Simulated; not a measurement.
Single-point calculation, with input and output: Al3Ru3H

- system: Al3Ru3H (slab, 7 atoms in the cell)
- method: DFT, RPBE, plane waves, PAW, no spin polarisation

The structure derives from an entry of the Crystallography Open Database. Figures and captions count atoms from 1; the log counts them from 0 in places.

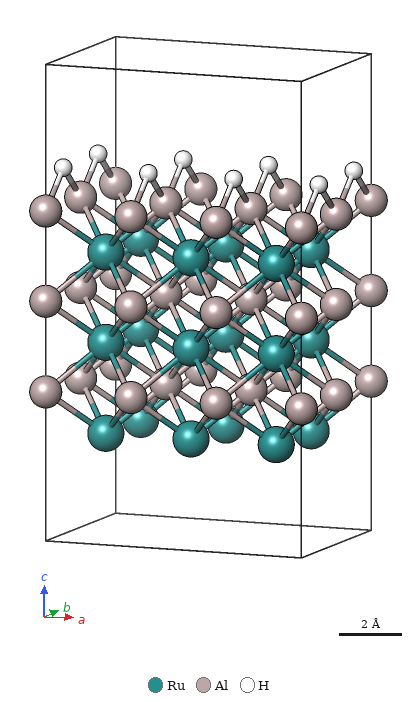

Figure 1. The structure (ball-and-stick view of the 3 × 2 repeat of the cell, with the vacuum cut short, seen slightly off an axis). Near neighbours in the crystal (not all of them lie inside the picture): Ru has 4 Al at 2.58 Å; Al has 8 Ru at 2.57 to 2.58 Å; Ru has 8 Al at 2.57 to 2.58 Å; Al has 2 H at 1.91 Å and 4 Ru at 2.57 Å; H has 2 Al at 1.91 Å.

**The input**
```yaml
crystal:
  lattice:
    - [2.9764078227, 0.0, 0.0]
    - [0.0, 2.9764078227, 0.0]
    - [0.0, 0.0, 26.4410195568]
  atoms:
    - { symbol: Ru, position: [0.5, 0.5, 0.3214702059] }
    - { symbol: Al, position: [0.0, 0.0, 0.3777541139] }
    - { symbol: Ru, position: [0.5, 0.5, 0.4340380218] }
    - { symbol: Al, position: [0.0, 0.0, 0.4900074233] }
    - { symbol: Ru, position: [0.5, 0.5, 0.5458470841] }
    - { symbol: Al, position: [0.0, 0.0, 0.6017825723] }
    - { symbol: H, position: [0.0, 0.5, 0.6468980957] }
basis:
  ecutwfc: "500 eV"
kpoints:
  mp_grid: { grid: [10, 10, 1], shift: [0.5, 0.5, 0.0] }
hamiltonian:
  xc: rpbe
scf:
  occupations: { method: gaussian, width: 0.1 }
output:
  forces: true
  eigenvalues: true
efield:
  axis: 3
  dipole_correction: true
  ramp_width: 0.04
```

Command:
```bash
dft run input.yaml --threads 1 --pin off --max-ram 2560MiB --backend cpu --events-out ev --progress --plain --runs-dir out
```

**The program's output**
```
Engine: dft, x86_64-unknown-linux-gnu
Pseudopotentials: kind: paw
Pseudopotential: Ru, paw, valence charge 16, recommended cutoff 420 eV (normal), Ru.paw
Pseudopotential: Al, paw, valence charge 3, recommended cutoff 420 eV (normal), Al.paw
Pseudopotential: H, paw, valence charge 1, recommended cutoff 420 eV (normal), H.paw
Functional definition: RPBE
  parameter kappa = 0.804
  parameter beta = 0.06672455060314922
  exchange = rpbe_x(kappa = kappa, mu = beta*pi^2/3)
  correlation = pbe_c(beta = beta)
Crystal: 7 atoms, lattice volume = 234.241 Å³
Basis set: ecut = 500 eV, 6017 PW (Γ), exchange–correlation on 48×48×400 points (8 copies of the dense FFT grid, shifted against one another)
Bands: 36, of which v1, the nominal top of the filled ones, is band 29 counted from 1 (28 counted from 0)
Symmetry: 4 space group operations
Space group: Pmm2 (ITA 25), of the structure as read, at distance tolerance 6.2e-5 Å
k-points: 25 of 100
Non-local potential: Ru, projectors of the file, l = 0: 3, l = 1: 2, l = 2: 2, l = 3: 1
Non-local potential: Al, projectors of the file, l = 0: 2, l = 1: 2, l = 2: 1
Non-local potential: H, projectors of the file, l = 0: 2, l = 1: 1
PAW form: soft (Blöchl's): semilocal exchange-correlation on the pseudo side does not see the compensation charge
PAW frozen core: Ru, regenerated for the run's functional, and the local potential with it (the file was generated under x = pbe(κ = 0.804, μ = 0.2195149727645171), c = pbe(β = 0.06672455060314922))
PAW frozen core: Al, regenerated for the run's functional, and the local potential with it (the file was generated under x = pbe(κ = 0.804, μ = 0.2195149727645171), c = pbe(β = 0.06672455060314922))
PAW one-centre angular grid: Ru, 590 points (default); XC on 64 Gauss nodes
PAW one-centre angular grid: Al, 110 points (default); XC on 64 Gauss nodes
PAW one-centre angular grid: H, 110 points (default); XC on 64 Gauss nodes
Initial density: superposition of atomic densities (neutral atoms: chi_scale 0, normalization atom), corrected by the library's trained network
Initial wavefunctions: pseudopotential atomic-orbital guess
Functional: x = rpbe, c = pbe(β = 0.06672455060314922)
SCF iter   1: F=—  HF=-19295.769022 eV  |F-HF|=—  |Δ(HF+E_count)|=         —  Δρ=8.88e-3  dr2=2.70e0  ethr=1.77e-3  p=-0.023 e·Å  D=-1.78e-2 V/Å  ΔV_dip=0.47 eV  dr2_dipole=9.96e-1  V_vac-E_F(+/−)=4.69/4.21 eV  ⟨swp⟩=9.8  Hψ=4788  notcnv=0
efield: sawtooth ramp at fractional position 0.9642 (placed from the atoms, in the widest stretch of the axis that holds none; the zero of the levels goes with the place), width 0.0400; the density the first Hamiltonian is built on has a dipole p = -0.023 e·Å; the dipole correction subtracts the counter field D = -1.78e-2 V/Å, which shifts the + side's vacuum level by +0.47 eV against the − side's; the planar-averaged density in the ramp window peaks in size at 3.0e-5 e/Å³
preconditioner: auto → LDOS  [metal: Δε(μ)=0.075 eV  Ē_g=5.350 eV  σ=0.100 eV  W_gap=0.39  n_scr=30 (ndim 8)  ℏωp=14.1 eV  f_vac=0.565  D(μ)=4.58/eV (n_scr^D=14)  β→1.0]
SCF iter   2: F=—  HF=-19295.742357 eV  |F-HF|=—  |Δ(HF+E_count)|=   2.67e-2  Δρ=4.11e-3  dr2=4.81e-1  ethr=1.77e-3  p=-0.037 e·Å  D=-2.84e-2 V/Å  ΔV_dip=0.75 eV  dr2_dipole=1.74e-1  V_vac-E_F(+/−)=4.77/4.02 eV  ⟨swp⟩=2.1  Hψ=1181  notcnv=0  defer=27
SCF iter   3: F=—  HF=-19295.735855 eV  |F-HF|=—  |Δ(HF+E_count)|=   6.50e-3  Δρ=6.40e-4  dr2=4.25e-3  ethr=8.29e-4  p=-0.033 e·Å  D=-2.52e-2 V/Å  ΔV_dip=0.67 eV  dr2_dipole=1.56e-3  V_vac-E_F(+/−)=4.74/4.07 eV  ⟨swp⟩=1.7  Hψ=920  notcnv=0  defer=32
SCF iter   4: F=—  HF=-19295.735851 eV  |F-HF|=—  |Δ(HF+E_count)|=   4.50e-6  Δρ=2.26e-4  dr2=2.13e-4  ethr=7.33e-6  p=-0.033 e·Å  D=-2.56e-2 V/Å  ΔV_dip=0.68 eV  dr2_dipole=2.74e-5  V_vac-E_F(+/−)=4.75/4.08 eV  ⟨swp⟩=2.0  Hψ=1298  notcnv=0  defer=32
SCF iter   5: F=—  HF=-19295.735866 eV  |F-HF|=—  |Δ(HF+E_count)|=   1.55e-5  Δρ=6.30e-5  dr2=2.43e-5  ethr=3.68e-7  p=-0.033 e·Å  D=-2.56e-2 V/Å  ΔV_dip=0.68 eV  dr2_dipole=1.07e-6  V_vac-E_F(+/−)=4.76/4.08 eV  ⟨swp⟩=2.6  Hψ=1427  notcnv=0  defer=32
SCF iter   6: F=—  HF=-19295.735790 eV  |F-HF|=—  |Δ(HF+E_count)|=   7.59e-5  Δρ=3.09e-5  dr2=5.97e-6  ethr=4.18e-8  p=-0.033 e·Å  D=-2.55e-2 V/Å  ΔV_dip=0.68 eV  dr2_dipole=7.34e-7  V_vac-E_F(+/−)=4.76/4.08 eV  ⟨swp⟩=2.5  Hψ=1313  notcnv=0  defer=32
SCF iter   7: F=—  HF=-19295.735791 eV  |F-HF|=—  |Δ(HF+E_count)|=   5.66e-7  Δρ=9.07e-6  dr2=3.83e-7  ethr=1.03e-8  p=-0.033 e·Å  D=-2.55e-2 V/Å  ΔV_dip=0.68 eV  dr2_dipole=2.67e-9  V_vac-E_F(+/−)=4.76/4.08 eV  ⟨swp⟩=2.6  Hψ=1299  notcnv=0  defer=32
SCF iter   8: F=-19295.735791 eV  HF=-19295.735791 eV  |F-HF|=1.14e-8  |Δ(HF+E_count)|=   2.40e-7  Δρ=4.02e-6  dr2=8.40e-8  ethr=1.72e-10  p=-0.033 e·Å  D=-2.55e-2 V/Å  ΔV_dip=0.67 eV  dr2_dipole=3.23e-9  V_vac-E_F(+/−)=4.76/4.08 eV  ⟨swp⟩=16.4  Hψ=4932  notcnv=0
SCF 1 converged in 8 iterations: F = -19295.735791 eV  dr2 = 8.40e-8
  greatest PAW one-centre occupation: 0.998 electrons in one spin orbital (limit 2), on the Ru atom at site 0 (counted from 0), in its partial waves of l = 0
SCF converged after 8 iterations
Free energy (F): -19295.735791 eV
Harris-Foulkes:  -19295.735791 eV  (|F-HF|=1.14e-8)
Internal energy: -19295.703328 eV  (E = F + TS)
E sigma→0 (E₀):  -19295.719559 eV
Entropy (-TS):   -0.032464 eV (-4.638 meV/atom)
Fermi energy:    2.858264 eV
Dipole field:    D = -0.025595 V/Å  (p = -0.033133 e·Å, saw-weighted, corrected)
Work function:   Φ+ = 4.7594 eV   Φ− = 4.0826 eV
Levels:          The Fermi level and band energies are counted from a zero that moves with the ramp; work functions are not
--- Per-component energies (eV) ---
  E_band       = -1116.319544
  E_kinetic    = 1639.128920
  E_local      = -71613.610662  (includes V_loc(G=0)·N_el)
  E_nonlocal   = 1063.213001
  E_hartree    = 34646.847715
  E_xc         = -702.761483
  E_vxc        = -817.938253  (∫ρ·V_xc dr)
  E_paw        = -11818.249552  (= ΣΔE_a)
  E_vpaw       = -679.312684  (= ΣTr[D̂ρ^β])
  E_aug_tail   = -0.000116  (compensation charges beyond the density's cutoff)
  E_efield     = 0.000424  (sawtooth field / dipole correction)
  E_vefield    = -1.491741  (∫n·V_field dr)
  E_ewald      = 27490.080802
  E_core_change = -0.352375  (= ΣΔE_core)
  E_smearing   = -0.032464  (= −TS)
  E_closure    = 0.000000  (closes the sum)
  Σ components = -19295.735791   (vs F -19295.735791, Δ=0.00e0)
--- Forces (eV/Å), atoms counted from 1 ---
  atom   1  Ru     0.00000000     0.00000000     0.20252703
  atom   2  Al    -0.00000000     0.00000000    -0.13972055
  atom   3  Ru    -0.00000000     0.00000000    -0.60740787
  atom   4  Al    -0.00000000     0.00000000    -0.01223437
  atom   5  Ru     0.00000000     0.00000000     0.21715102
  atom   6  Al     0.00000000     0.00000000     0.28935095
  atom   7  H      0.00000000     0.00000000     0.05048427
  max |Σ_I F_I| component: 1.50e-4 eV/Å
--- Band table (eV; the first three rows and the last of 25) ---
  k-point 0: bands = ["-69.0173", "-69.0035", "-68.9730", "-39.2030", "-39.0667", "-39.0171", "-38.9676", "-38.9458", "-38.9343", "-38.9272", "-38.9238", "-38.8944", "-6.5782", "-5.6668", "-4.1908", "-2.5483", "-0.9822", "-0.6549", "-0.3427", "-0.2654", "0.1897", "1.2391", "1.3177", "1.6884", "2.0845", "2.1330", "2.6930", "2.8236", "2.9202", "2.9856", "3.0762", "3.3697", "5.7463", "6.7037", "7.1421", "7.4998"]
  k-point 1: bands = ["-69.0143", "-69.0006", "-68.9700", "-39.1983", "-39.0628", "-39.0135", "-39.0076", "-38.9736", "-38.9613", "-38.9424", "-38.9240", "-38.8909", "-6.2098", "-5.3403", "-3.9714", "-2.1874", "-0.8892", "-0.5419", "-0.2544", "-0.1161", "0.3845", "0.8385", "1.3317", "1.4741", "2.1060", "2.2528", "2.4968", "2.5345", "2.7013", "2.8531", "3.0494", "3.3595", "5.9771", "6.7715", "7.0391", "7.5762"]
  k-point 2: bands = ["-69.0094", "-68.9960", "-68.9651", "-39.1907", "-39.0719", "-39.0567", "-39.0367", "-39.0214", "-39.0075", "-38.9368", "-38.9189", "-38.8852", "-5.5068", "-4.7257", "-3.6171", "-1.5842", "-0.8141", "-0.5447", "-0.2946", "-0.0307", "0.6191", "0.8325", "1.2428", "1.5393", "1.8075", "1.9483", "2.1092", "2.3001", "2.6347", "2.9150", "2.9417", "3.7808", "5.0820", "6.1461", "6.9511", "7.5173"]
  k-point 24: bands = ["-68.9862", "-68.9735", "-68.9417", "-39.1567", "-39.1496", "-39.1272", "-39.1141", "-39.0989", "-39.0962", "-39.0759", "-39.0267", "-38.9792", "-3.0577", "-2.4116", "-1.8619", "-1.6181", "-1.2295", "-0.9676", "-0.6392", "-0.2775", "0.2982", "0.8435", "1.5441", "1.7312", "2.4964", "3.0318", "3.5320", "3.8915", "4.2170", "4.3587", "4.6763", "4.7284", "5.5772", "6.1496", "6.9078", "7.2301"]
```

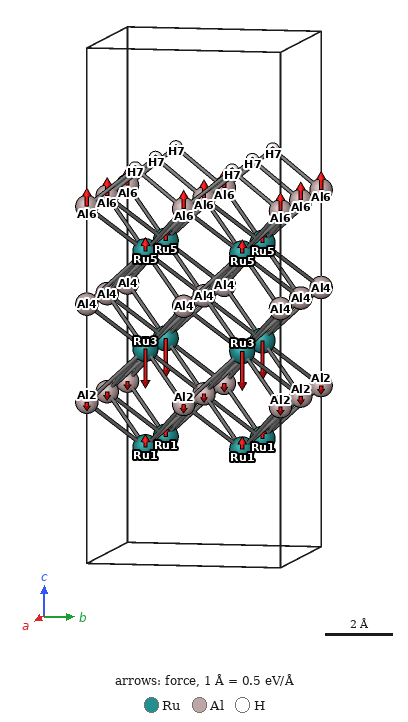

Figure 2. Forces on the atoms as red arrows (ball-and-stick view of the 2 × 2 repeat of the cell, with the vacuum cut short, seen slightly off an axis; atoms are numbered from 1 in the order of the input); the smallest are left out. The largest act on Ru3 (0.61 eV/Å); Al6 (0.29 eV/Å); Ru5 (0.22 eV/Å); Ru1 (0.20 eV/Å). The geometry is not a stationary point of this energy.

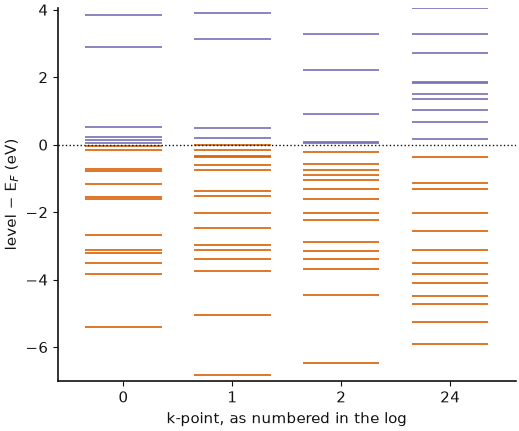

Figure 3. Kohn–Sham levels near the Fermi level (dotted) at the few k-points that the log prints; levels within 0.02 eV of each other stand side by side. The system is metallic on the full mesh.

**Results in brief**

| quantity | value |
| --- | --- |
| outcome | converged |
| electrons treated | 58 |
| free energy | −19295.7358 eV |
| Fermi energy | 2.858 eV |
| gap on the k-point mesh | none (metallic) |
| largest force (length of the vector) | 0.607 eV/Å |
| hardware | 1 thread of Intel Xeon @ 2.70GHz, 189 GiB of memory available, shared host |
| wall time | 22 s |
| peak memory | 0.56 GiB |

**Remarks**

Settings chosen away from the usual ones: hamiltonian.xc set to rpbe (from pbesol); kpoints.mp_grid.shift set to [0.5, 0.5, 0.0]; basis.ecutwfc set to 500 eV (from 420).
